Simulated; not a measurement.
Consider Ta12F (slab).

```yaml
crystal:
  lattice:
    - [5.97236, 0.00000, 0.00000]
    - [0.00000, 5.97236, 0.00000]
    - [0.00000, 0.00000, 19.67538]
  atoms:
    - { symbol: Ta, position: [0.25000, 0.25000, 0.20330] }
    - { symbol: Ta, position: [0.25000, 0.75000, 0.20330] }
    - { symbol: Ta, position: [0.75000, 0.25000, 0.20330] }
    - { symbol: Ta, position: [0.75000, 0.75000, 0.20330] }
    - { symbol: Ta, position: [0.00000, 0.00000, 0.30942] }
    - { symbol: Ta, position: [0.00000, 0.50000, 0.30942] }
    - { symbol: Ta, position: [0.50000, 0.00000, 0.30942] }
    - { symbol: Ta, position: [0.50000, 0.50000, 0.30942] }
    - { symbol: Ta, position: [0.25000, 0.25000, 0.41551] }
    - { symbol: Ta, position: [0.25000, 0.75000, 0.41551] }
    - { symbol: Ta, position: [0.75000, 0.25000, 0.41551] }
    - { symbol: Ta, position: [0.75000, 0.75000, 0.41551] }
    - { symbol: F, position: [0.25000, 0.33333, 0.51030] }
```

A point of a scan over the structure, not its minimum; not relaxed (largest force 1.1 eV/Å); computed without spin polarisation; PAW files of the earlier set (soft_1).

Computed with DFT PBE, scalar-relativistic, plane waves, PAW.

### Predict the valence pseudo-density and electron localisation function between the atoms.

Ta–F (1.93 Å): the density is about 0.93 e/Å³ at the midpoint; the ELF peaks at about 0.80 in the valence shell of F, 0.6 Å from its nucleus, and drops to about 0.20 between the two atoms; no localised pair shows between them.
Ta–Ta (2.99 Å): ρ at the midpoint is about 0.28 e/Å³; the ELF is about 0.35 at the midpoint.

### Does the calculation make it a metal, or give it a gap?

It is gapless in this calculation (a metal or semimetal).

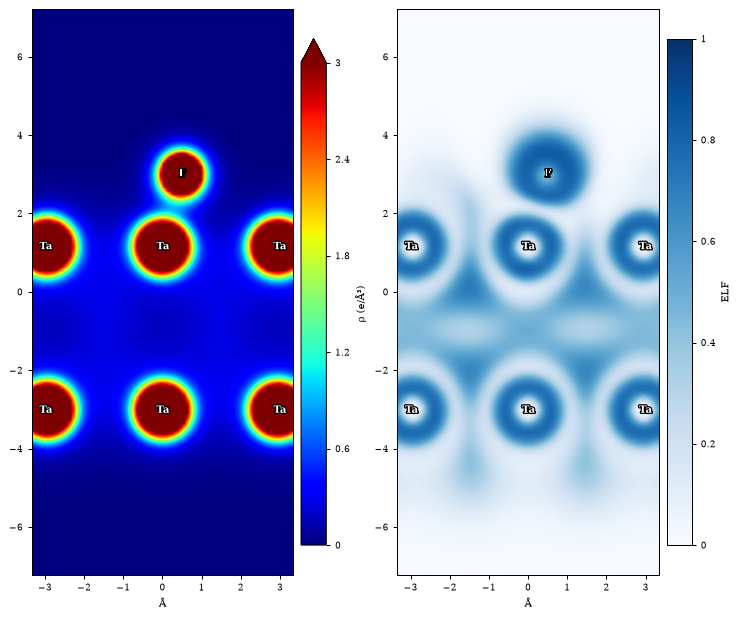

Computed valence pseudo-density and electron localisation function on the (100) plane of the calculation cell, a cut from vacuum to vacuum, in this order. 

In a PAW calculation such maps are meaningful between the atoms, not at the nuclei.

A run of the PBE relaxation behind this (13 atoms in its input) took 58 s of wall time on 4 threads of Arm Neoverse V2, with a peak memory of 1.7 GiB. Launch command: `dft run input.yaml --threads 4 --pin off --max-ram 12288MiB --backend cpu --events-out ev --progress --plain --runs-dir out`. The host was shared, so the time is rough. The program was a development build.
